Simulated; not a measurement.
# From HSE06 to G0W0: GaAs (F-43m)

How far does one-shot GW move the HSE06 gap of GaAs (F-43m)?

Program: an electronic-structure code. Level of theory: HSE06, then G0W0 on it, plane waves, PAW. Results are calculated unless marked as measured.

**What was measured.**

- Gap 1.51 eV: band-edge emission energy from PL (direct gap at Gamma); photoluminescence, 633 nm excitation; 77 K; bulk crystal (MBE GaAs matrix around a thin InAs wetting layer on semi-insulating GaAs (100)) (“Photoluminescence of InAs/GaAs quantum dots under direct two-photon excitation”, 2020, pmc:7331710).

- Gap 1.418 ± 0.005 eV: direct gap E0 at Gamma from PR; modulated photoreflectance, low-field lineshape fit; 300 K; bulk crystal (semi-insulating GaAs(001) reference substrate) (“Evidence of valence band perturbations in GaAsN/GaAs(001): A combined variable-angle spectroscopic ellipsometry and modulated photoreflectance investigation”, 2008, arxiv:0805.2212).

- Gap 1.42 eV: band-edge photoluminescence emission energy of the GaAs substrate; time-integrated photoluminescence; 300 K; bulk crystal ((001) GaAs substrate beneath GaBiAs epilayers) (“Investigation of the anisotropic electron g factor as a probe of the electronic structure of GaBixAs1-x/GaAs epilayers”, 2014, arxiv:1409.8467).

- Gap 1.412 ± 0.01 eV: direct gap E0 at Gamma from ellipsometry; variable-angle spectroscopic ellipsometry, parametric critical-point fit; 300 K; bulk crystal (semi-insulating GaAs(001) reference substrate with native oxide) (“Evidence of valence band perturbations in GaAsN/GaAs(001): A combined variable-angle spectroscopic ellipsometry and modulated photoreflectance investigation”, 2008, arxiv:0805.2212).

Most raw output is cut from this account.

In doubt: masses and optical values from hybrid runs of this build are listed as unsure (step 3), which bears on the screening that GW takes from such a start.

### Step 1. The structure

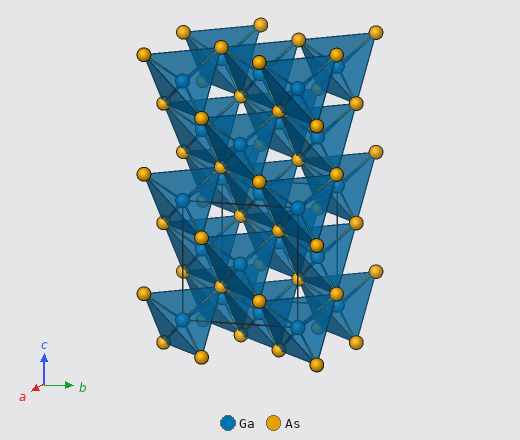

The starting structure, seen slightly off an axis (gallium blue, arsenic orange). 1×1×2 cells are drawn. This picture shows the conventional cell, with its axes. Some periodic images of atoms are drawn too.

The cell and positions come from the Crystallography Open Database and are kept as given unless a step says otherwise.

### Step 2. HSE06 levels on the mesh and at the corners of the zone

HSE06 mixes in a quarter of exact exchange at short range. Exchange couples all pairs of k points, which makes a full band path dear, so levels are read on the mesh and at chosen points.

This step: DFT, HSE06, plane waves, PAW; PAW set soft_1.

The input, input.yaml:

```yaml
crystal:
  lattice:
    - [0.0, 2.82685, 2.82685]
    - [2.82685, 0.0, 2.82685]
    - [2.82685, 2.82685, 0.0]
  atoms:
    - { symbol: Ga, position: [0.0, 0.0, 0.0] }
    - { symbol: As, position: [0.25, 0.25, 0.25] }
kpoints:
  mp_grid: { grid: [4, 4, 4] }
  band_path:
    path:
      - [0.0, 0.0, 0.0]
      - [-0.5, -0.5, 0.0]
      - [-0.375, -0.375, 0.25]
      - [-0.375, 0.0, 0.375]
      - [0.0, 0.0, 0.5]
      - [-0.5, -0.25, 0.25]
    npoints: 1
hamiltonian:
  xc: hse06
  pseudopotentials: { kind: paw, paw: { folder: soft_1 } }
scf:
  occupations: { method: fixed }
  n_extra_bands: 4
output:
  eigenvalues: true
```

The run is started by

```console
$ dft run input.yaml --threads 3 --pin off --max-ram 92160MiB --backend cuda --events-out ev --progress --plain --runs-dir out --devices 1 --max-vram 13GiB
```

Wall time 21 s (1 × NVIDIA H100 80GB HBM3 (shared by 6 runs) with 3 threads of AMD EPYC 7R13 (Zen 3), shared host); peak memory 1 GiB.

Numbers from this step:

```yaml
gap: 1.474 eV
valence_top_at: Γ
conduction_bottom_at: Γ
least_direct_gap: 1.474 eV
exact_exchange_fraction: 0.25
```

The gap is direct, at Γ.

### Step 3. One-shot GW

G0W0 replaces the xc potential by the self-energy, built once from these orbitals. Only a window of levels is corrected, while the sums run over the empty bands that the input names. This step takes hard PAW files.

This step: G0W0 on HSE06, plane waves, PAW.

The input, input.yaml:

```yaml
crystal:
  lattice:
    - [0.0, 2.82685, 2.82685]
    - [2.82685, 0.0, 2.82685]
    - [2.82685, 2.82685, 0.0]
  atoms:
    - { symbol: Ga, position: [0.0, 0.0, 0.0] }
    - { symbol: As, position: [0.25, 0.25, 0.25] }
kpoints:
  mp_grid: { grid: [8, 8, 8] }
hamiltonian:
  xc: hse06
  pseudopotentials: { kind: paw, source: dft }
scf:
  occupations: { method: fixed }
gw:
  n_empty_bands: 405
  ecut_chi: 250
  qp_bands: [v2, c2]
  qp_kpoints: band_edges
  screening: { model: contour_deformation }
```

Run time: 8.7 min. Hardware: 1 × NVIDIA H100 80GB HBM3 (shared by 6 runs) with 3 threads; peak memory 12 GiB.

This step gave:

```yaml
bands_summed: 423
rpa_eps_infinity_on_this_mesh_eigenvalues: 10.23, 10.23, 10.23
plane_waves_in_the_screening_matrix: 411
q_points_in_the_mesh: 512
g0w0_gap_on_the_mesh: 1.688 eV
k_of_the_valence_top: 0, 0, 0
k_of_the_conduction_bottom: 0, 0, 0
starting_gap_on_the_mesh: 1.418 eV
z_at_the_valence_top: 0.7937
z_at_the_conduction_bottom: 0.8052
least_direct_g0w0_gap_on_the_computed_points: 1.688 eV
```

The gap on the mesh goes from 1.42 eV to 1.69 eV, a correction of +0.27 eV. Between the two edge states, bare exchange in place of the xc potential would open the gap by 4.84 eV, and correlation takes back 4.57 eV. The start differs from the 1.47 eV found before because mesh and files differ.

Limits: finite bands, cutoff and mesh; no spin-orbit coupling. v1 is the top filled band, c1 the lowest empty one. The levels before and after the correction (eV, zero at the valence-band top of each column):

```csv
,conduction bottom,valence top
HSE06,1.42,0.00
G0W0,1.69,0.00
```

```csv
,level,occupation,energy (eV)
HSE06,Γ v2-v1,2,0.000
HSE06,Γ c1,0,1.418
HSE06,Γ c2,0,4.537
G0W0,Γ v2-v1,2,0.000
G0W0,Γ c1,0,1.688
G0W0,Γ c2,0,4.773
```

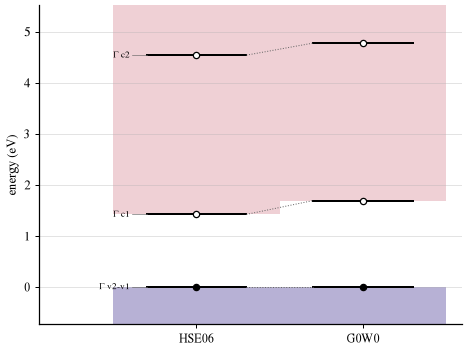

Levels before and after the correction. Shaded: valence and conduction bands. Filled marks are occupied levels, open marks empty ones.

How the two edges are built up, in eV (the quasiparticle level is the starting level plus Σx plus Σc less Vxc):

| run | edge | start | Σx | Σc | Vxc | Z | QP |
| --- | --- | --- | --- | --- | --- | --- | --- |
| G0W0 | valence top | 8.44 | -16.67 | 0.73 | -15.52 | 0.79 | 8.02 |
| G0W0 | conduction bottom | 9.86 | -11.54 | -3.84 | -15.22 | 0.81 | 9.70 |

For a hybrid start, Vxc holds its share of exact exchange.

### Step 4. Outcome

```
HSE06 gap            : 1.47 eV, direct
G0W0 gap on the mesh : 1.69 eV, from k = Γ to k = Γ
GW settings          : 8×8×8 mesh, 405 empty bands, screening to 250 eV, hard PAW files
known limits         : not at the basis limit; no spin-orbit coupling
```

**Reading.** G0W0 changes the gap by +0.27 eV, from 1.42 eV to 1.69 eV on the mesh: the valence edge shifts by −0.42 eV and the conduction edge by −0.15 eV on the run's own scale. Z is 0.79 and 0.81 at the edges, as usual for well-defined quasiparticles. The GW step took 8.7 min, about 24 times the 21 s of the HSE06 step. Bands and cutoff are finite, so the gap is not at the basis limit. The miss can reach some tenths of an eV and take either sign; the mesh is an error of its own. Against experiment, by G0W0@HSE06: the direct gap of 1.69 eV lies +0.18 eV from the measured 1.51 eV (exciton, 77 K, 2020); the direct gap of 1.69 eV lies +0.27 eV from the measured 1.418 ± 0.005 eV (direct, 300 K, 2008); the direct gap of 1.69 eV lies +0.27 eV from the measured 1.42 eV (exciton, 300 K, 2014); the direct gap of 1.69 eV lies +0.28 eV from the measured 1.412 ± 0.01 eV (direct, 300 K, 2008). An exciton line or allowed optical edge lies below the quasiparticle gap by the binding energy; a forbidden edge can push the onset above it. The calculation has static nuclei and no excitons; a measured gap holds zero-point and thermal motion, which mostly lowers it. The many-body steps are scalar-relativistic: spin-orbit coupling is not in them.

[Paths, hosts, dates, memory and timing lines, banners, echoed tables and standing remarks are left out of the program output.]

[Logs are printed without paths, hosts, clocks, repeated set-up lines and the standing remarks that a program may print on its own settings, such as how far it seeks lower states.]

[Runs of the session that timed out or met a known fault of the program may be left out.]

[Cells called generated may have been cut or substituted from an entry of the Crystallography Open Database or the Materials Project.]

[Hosts, paths, dates, database ids (printed as entryN), source tags and the programs' standing remarks are cut or masked in the printed files.]
